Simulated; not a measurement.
## Single-point calculation, with input and output: Si₉HO₁₈ (part 1 of 2)

System: Si₉HO₁₈ (defect cell, 28 atoms in the cell).
Method: DFT, PBEsol, dispersion d3bj, plane waves, PAW, spin-polarised.

The structure derives from a Materials Project entry. Figures and captions count atoms from 1; the log counts them from 0 in places.

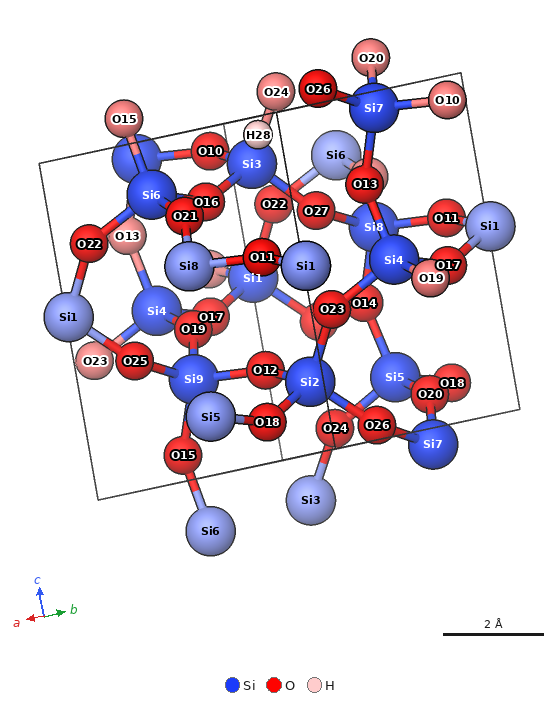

The structure as given in the input (ball-and-stick view of the cell of the calculation, seen at an oblique angle; neighbours outside the cell are drawn fainter; atoms are numbered from 1 in the order of the input). An atom can appear more than once, as a periodic image.

## Input file
```yaml
crystal:
  lattice:
    - [5.0184321724, 0.0, -5.5095000252]
    - [-2.5092160862, -4.3460897484, -5.5095000252]
    - [-2.5092160862, 4.3460897484, -5.5095000252]
  atoms:
    - { symbol: Si, position: [0.0626270772, 0.0593553424, 0.5418894287] }
    - { symbol: Si, position: [0.7296539712, 0.7355946501, 0.2077278888] }
    - { symbol: Si, position: [0.3974152592, 0.3956467478, 0.8681348529] }
    - { symbol: Si, position: [0.5067923268, 0.9897587468, 0.506036613] }
    - { symbol: Si, position: [0.1743527928, 0.652708225, 0.1690325302] }
    - { symbol: Si, position: [0.8428643514, 0.3127389578, 0.841357433], spin: 0.111 }
    - { symbol: Si, position: [0.427636442, 0.955188909, 0.9526359342], spin: 0.111 }
    - { symbol: Si, position: [0.1003634892, 0.6152345466, 0.6122595577] }
    - { symbol: Si, position: [0.761187177, 0.2895350015, 0.2865547728] }
    - { symbol: O, position: [0.3381836317, 0.1885001758, 0.9302067631] }
    - { symbol: O, position: [0.0128753092, 0.8483509779, 0.593630853] }
    - { symbol: O, position: [0.6800230417, 0.5233521893, 0.2684851356], spin: 0.111 }
    - { symbol: O, position: [0.4872643935, 0.9083562004, 0.739444282], spin: 0.111 }
    - { symbol: O, position: [0.1558783121, 0.5646112617, 0.4016350493] }
    - { symbol: O, position: [0.8209285242, 0.2370299026, 0.0757567323] }
    - { symbol: O, position: [0.6331173781, 0.3641615552, 0.7875809309], spin: 0.111 }
    - { symbol: O, position: [0.2962597111, 0.0398920027, 0.4561194642] }
    - { symbol: O, position: [0.9628467344, 0.713490494, 0.1183746909] }
    - { symbol: O, position: [0.5868915776, 0.1868176955, 0.430139462] }
    - { symbol: O, position: [0.2591128372, 0.8462990469, 0.0987322091] }
    - { symbol: O, position: [0.9348480893, 0.5028976833, 0.7593830299], spin: 0.111 }
    - { symbol: O, position: [0.9896578935, 0.1382178386, 0.7397329528] }
    - { symbol: O, position: [0.6596724694, 0.8200503518, 0.4016966204] }
    - { symbol: O, position: [0.3199281533, 0.4840355837, 0.0600799458], spin: 0.111 }
    - { symbol: O, position: [0.9529371445, 0.2109199915, 0.3755918351] }
    - { symbol: O, position: [0.6184634075, 0.8887720528, 0.0425847902], spin: 0.111 }
    - { symbol: O, position: [0.2958654079, 0.544295137, 0.6947951596] }
    - { symbol: H, position: [0.6136169269, 0.6088462966, 0.9474569186], spin: 0.111 }
  host:
    lattice:
      - [5.0184321724, 0.0, 0.0]
      - [-2.5092160862, 4.3460897484, 0.0]
      - [0.0, 0.0, 5.5095000252]
    atoms:
      - { symbol: Si, position: [0.0, 0.4764209227, 0.3333333333] }
      - { symbol: Si, position: [0.5235790773, 0.5235790773, 0.0] }
      - { symbol: Si, position: [0.4764209227, 0.0, 0.6666666667] }
      - { symbol: O, position: [0.1583703035, 0.7439649985, 0.5389839566] }
      - { symbol: O, position: [0.585594695, 0.8416296965, 0.8723172899] }
      - { symbol: O, position: [0.2560350015, 0.414405305, 0.2056506233] }
      - { symbol: O, position: [0.414405305, 0.2560350015, 0.7943493767] }
      - { symbol: O, position: [0.8416296965, 0.585594695, 0.1276827101] }
      - { symbol: O, position: [0.7439649985, 0.1583703035, 0.4610160434] }
basis:
  ecutwfc: 420
  xc_grid: 2
kpoints:
  mp_grid: { grid: [2, 2, 2], shift: [0.5, 0.5, 0.5] }
hamiltonian:
  xc: pbesol
  dispersion: d3bj
scf:
  occupations: { method: gaussian, width: 0.01 }
output:
  forces: true
  eigenvalues: true
magnetization:
  spin_polarized: true
accuracy: high
```

Hardware: 4 threads of Arm Neoverse V2, 24 GiB of memory available, shared host.

Run as:
```bash
dft run input.yaml --threads 4 --pin off --max-ram 10240MiB --backend cpu --events-out ev --progress --plain --runs-dir out
```

## The program's output
```
Engine: dft, aarch64-unknown-linux-gnu
Pseudopotentials: kind: paw
Pseudopotential: Si, paw, valence charge 4, recommended cutoff 420 eV (normal), Si.paw
Pseudopotential: O, paw, valence charge 6, recommended cutoff 420 eV (normal), O.paw
Pseudopotential: H, paw, valence charge 1, recommended cutoff 420 eV (normal), H.paw
Functional definition: PBEsol
  exchange = pbesol_x
  correlation = pbesol_c
Crystal: 28 atoms, lattice volume = 360.496 Å³
Basis set: ecut = 420 eV, 7069 PW (Γ), exchange–correlation on 120×120×120 points (8 copies of the dense FFT grid, shifted against one another)
Bands: 101, of which v1, the nominal top of the filled ones, is band 73 counted from 1 (72 counted from 0)
Symmetry: 1 space group operations
Space group: P1 (ITA 1), of the structure as read, at distance tolerance 7.1e-5 Å
Magnetic group: BNS 1.1 (UNI 1), of the structure as read, at distance tolerance 7.1e-5 Å
k-points: 4 of 8 (time reversal used)
Non-local potential: Si, projectors of the file, l = 0: 2, l = 1: 2, l = 2: 2
Non-local potential: O, projectors of the file, l = 0: 2, l = 1: 2, l = 2: 1
Non-local potential: H, projectors of the file, l = 0: 2, l = 1: 1
PAW form: soft (Blöchl's): semilocal exchange-correlation on the pseudo side does not see the compensation charge
PAW frozen core: Si, regenerated for the run's functional, and the local potential with it (the file was generated under x = pbe(κ = 0.804, μ = 0.2195149727645171), c = pbe(β = 0.06672455060314922))
PAW frozen core: O, regenerated for the run's functional, and the local potential with it (the file was generated under x = pbe(κ = 0.804, μ = 0.2195149727645171), c = pbe(β = 0.06672455060314922))
PAW one-centre angular grid: Si, 110 points (default); XC on 64 Gauss nodes
PAW one-centre angular grid: O, 110 points (default); XC on 64 Gauss nodes
PAW one-centre angular grid: H, 110 points (default); XC on 64 Gauss nodes
Starting moments: Σ|m| = 0.999 μB on 9 of 28 sites
Initial wavefunctions: pseudopotential atomic-orbital guess
Functional: x = pbesol(κ = 0.804, μ = 0.12345679012345678), c = pbesol(β = 0.046)
SCF iter   1: F=—  HF=-15748.046656 eV  |F-HF|=—  |Δ(HF+E_count)|=         —  Δρ=6.01e-2 (↑5.78e-2 ↓6.01e-2)  dr2=4.51e1  dr2_m=3.44e-1  M=1.000 μB ∫|m|=1.055 μB  β_m=0.30  ethr=3.10e-3  ⟨swp⟩=6.2  Hψ=3436  notcnv=0  defer=103
preconditioner: auto → Resta (q_TF=auto, 2.344 Å⁻¹)  ε∞=2.8  [insulator: Δε(μ)=0.336 eV  Ē_g=17.596 eV  σ=0.010 eV  W_gap=1.00  n_scr=88 (ndim 8)  ℏωp=23.6 eV  f_vac=0.010  D(μ)=0.00/eV (n_scr^D=0)  ε∞_Penn≈2.8]
spin=Collinear: Resta preconditioning applied to the charge; magnetization (m = ρ↑ − ρ↓) channel mixes plain (no charge-response kernel on spin).
SCF iter   2: F=—  HF=-15737.393795 eV  |F-HF|=—  |Δ(HF+E_count)|=    1.07e1  Δρ=2.83e-2 (↑2.77e-2 ↓2.83e-2)  dr2=9.57e0  dr2_m=1.85e-1  M=1.000 μB ∫|m|=1.047 μB  β_m=0.30  ethr=3.10e-3  ⟨swp⟩=3.0  Hψ=1565  notcnv=0  defer=190
SCF iter   3: F=—  HF=-15735.397691 eV  |F-HF|=—  |Δ(HF+E_count)|=    2.00e0  Δρ=1.62e-2 (↑1.62e-2 ↓1.54e-2)  dr2=1.36e0  dr2_m=9.80e-2  M=1.000 μB ∫|m|=1.048 μB  β_m=0.30  ethr=3.10e-3  ⟨swp⟩=2.5  Hψ=1318  notcnv=0  defer=184
SCF iter   4: F=—  HF=-15735.370034 eV  |F-HF|=—  |Δ(HF+E_count)|=   2.77e-2  Δρ=4.30e-3 (↑4.16e-3 ↓4.30e-3)  dr2=3.24e-2  dr2_m=5.26e-2  M=1.000 μB ∫|m|=1.041 μB  β_m=0.30  ethr=9.40e-4  ⟨swp⟩=2.6  Hψ=1081  notcnv=0  defer=181
SCF iter   5: F=—  HF=-15735.431358 eV  |F-HF|=—  |Δ(HF+E_count)|=   6.13e-2  Δρ=3.25e-3 (↑3.16e-3 ↓3.25e-3)  dr2=1.39e-2  dr2_m=2.93e-2  M=1.000 μB ∫|m|=1.038 μB  β_m=0.30  ethr=2.24e-5  ⟨swp⟩=2.5  Hψ=1094  notcnv=0  defer=181
SCF iter   6: F=—  HF=-15735.480793 eV  |F-HF|=—  |Δ(HF+E_count)|=   4.94e-2  Δρ=2.33e-3 (↑2.33e-3 ↓2.21e-3)  dr2=7.00e-4  dr2_m=1.68e-2  M=1.000 μB ∫|m|=1.037 μB  β_m=0.30  ethr=9.61e-6  ⟨swp⟩=3.6  Hψ=1177  notcnv=0  defer=181
SCF iter   7: F=—  HF=-15735.498237 eV  |F-HF|=—  |Δ(HF+E_count)|=   1.74e-2  Δρ=1.72e-3 (↑1.72e-3 ↓1.69e-3)  dr2=2.81e-4  dr2_m=9.50e-3  M=1.000 μB ∫|m|=1.036 μB  β_m=0.30  ethr=4.83e-7  ⟨swp⟩=3.0  Hψ=1303  notcnv=0  defer=181
Mixer restart at iter 7: flushing history
spin-set hold released at iteration 7 (site moments contracting): the magnetisation degrees of freedom join the quasi-Newton model from the next iteration; the mixer history was flushed
SCF iter   8: F=—  HF=-15735.509031 eV  |F-HF|=—  |Δ(HF+E_count)|=   1.08e-2  Δρ=1.29e-3 (↑1.29e-3 ↓1.28e-3)  dr2=2.32e-4  dr2_m=5.39e-3  M=1.000 μB ∫|m|=1.035 μB  β_m=0.65  ethr=1.94e-7  ⟨swp⟩=3.0  Hψ=1224  notcnv=0  defer=181
SCF iter   9: F=—  HF=-15735.526557 eV  |F-HF|=—  |Δ(HF+E_count)|=   1.75e-2  Δρ=1.29e-4 (↑1.29e-4 ↓1.05e-4)  dr2=1.81e-4  dr2_m=2.18e-5  M=1.000 μB ∫|m|=1.034 μB  β_m=0.82  ethr=1.60e-7  ⟨swp⟩=4.5  Hψ=1836  notcnv=0  defer=181
SCF iter  10: F=—  HF=-15735.526618 eV  |F-HF|=—  |Δ(HF+E_count)|=   6.05e-5  Δρ=8.25e-5 (↑7.43e-5 ↓8.25e-5)  dr2=6.47e-5  dr2_m=4.61e-7  M=1.000 μB ∫|m|=1.033 μB  β_m=0.74  ethr=1.24e-7  ⟨swp⟩=2.5  Hψ=1208  notcnv=0  defer=181
SCF iter  11: F=—  HF=-15735.527027 eV  |F-HF|=—  |Δ(HF+E_count)|=   4.10e-4  Δρ=2.74e-5 (↑1.65e-5 ↓2.74e-5)  dr2=4.45e-6  dr2_m=3.12e-7  M=1.000 μB ∫|m|=1.032 μB  β_m=0.70  ethr=4.46e-8  ⟨swp⟩=2.0  Hψ=1205  notcnv=0  defer=181
SCF iter  12: F=—  HF=-15735.527031 eV  |F-HF|=—  |Δ(HF+E_count)|=   3.40e-6  Δρ=7.63e-6 (↑4.80e-6 ↓7.63e-6)  dr2=3.38e-7  dr2_m=2.58e-8  M=1.000 μB ∫|m|=1.032 μB  β_m=0.85  ethr=3.07e-9  ⟨swp⟩=2.0  Hψ=1048  notcnv=0  defer=181
SCF iter  13: F=—  HF=-15735.527032 eV  |F-HF|=—  |Δ(HF+E_count)|=   9.38e-7  Δρ=3.41e-6 (↑3.27e-6 ↓3.41e-6)  dr2=1.11e-7  dr2_m=9.77e-10  M=1.000 μB ∫|m|=1.032 μB  β_m=0.70  ethr=6.90e-11  ⟨swp⟩=15.1  Hψ=4883  notcnv=0
SCF iter  14: F=-15735.527032 eV  HF=-15735.527032 eV  |F-HF|=7.40e-9  |Δ(HF+E_count)|=   5.53e-9  Δρ=6.58e-7 (↑6.58e-7 ↓5.51e-7)  dr2=3.75e-9  dr2_m=2.27e-10  M=1.000 μB ∫|m|=1.032 μB  ethr=6.90e-11  ⟨swp⟩=4.5  Hψ=2633  notcnv=0
SCF 1 converged in 14 iterations: F = -15735.527032 eV  dr2 = 3.75e-9
  greatest PAW one-centre occupation: 0.861 electrons in one spin orbital (limit 2), on the O atom at site 12 (counted from 0), in its partial waves of l = 0
```

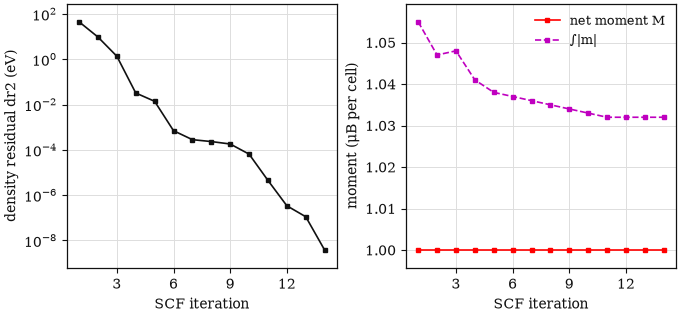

Convergence of the self-consistent field: density residual dr2 and magnetic moment against the SCF iteration. The residual falls at every step. The net moment stays at 1.0 μB per cell.

```
SCF converged after 14 iterations
Magnetization: 1.0000 μB (73.0000 up, 72.0000 down)
Absolute magnetization: 1.0325 μB (∫|ρ↑−ρ↓|, with the PAW one-centre terms)
Spin contamination: 0.0014 ħ² per cell (⟨S²⟩ above its minimum at these occupations)
Per-site moments (μB) at R_I (Å): [(4.842730628312428e-6, 0.6704911128371173), (-8.37577466488384e-5, 0.6699242333158238), (-3.666751392125163e-5, 0.6702970282450864), (0.0005714690994236385, 0.6695371535617562), (8.096005589842196e-5, 0.6692296263937806), (-0.0005751419714825533, 0.6705476728874201), (-0.0005453944890801751, 0.6693959929968067), (0.0005160083335715893, 0.6693307313096528), (7.809434953593543e-5, 0.6703930403869249), (0.0004384171635919729, 0.6701763819297283), (-3.272202430063424e-5, 0.6704454271285436), (0.017371949573224313, 0.6712737081821188), (0.02002618375893106, 0.6695371535617562), (0.0005595043774405373, 0.6692296263937806), (0.007999195522984158, 0.6705476728874201), (0.02299422709673159, 0.6718725648834953), (0.0006656562082919234, 0.6711312092028991), (0.00013874347590117197, 0.6699242333158238), (0.0006924169751046785, 0.6703930403869249), (0.006489026092591332, 0.6693959929968067), (0.02026644418126353, 0.6693307313096528), (0.00018072701641424428, 0.6717508320279282), (0.0002046687251485124, 0.6706141638542809), (0.01645297807184512, 0.6694090065916474), (0.00027532016330301603, 0.6704911128371173), (0.02344999892223402, 0.6718933841307999), (0.0005351560753323641, 0.6705440877770735), (0.7087304829346095, 0.98033639469086)]
Free energy (F): -15735.527032 eV
Harris-Foulkes:  -15735.527032 eV  (|F-HF|=7.40e-9)
Internal energy: -15735.527032 eV  (E = F + TS)
E sigma→0 (E₀):  -15735.527032 eV
Fermi energy:    5.042319 eV
```

The run behind this (28 atoms in its input) took 15 s of wall time on 4 threads of Arm Neoverse V2. The machine was shared, so the time is rough. The program was a development build.
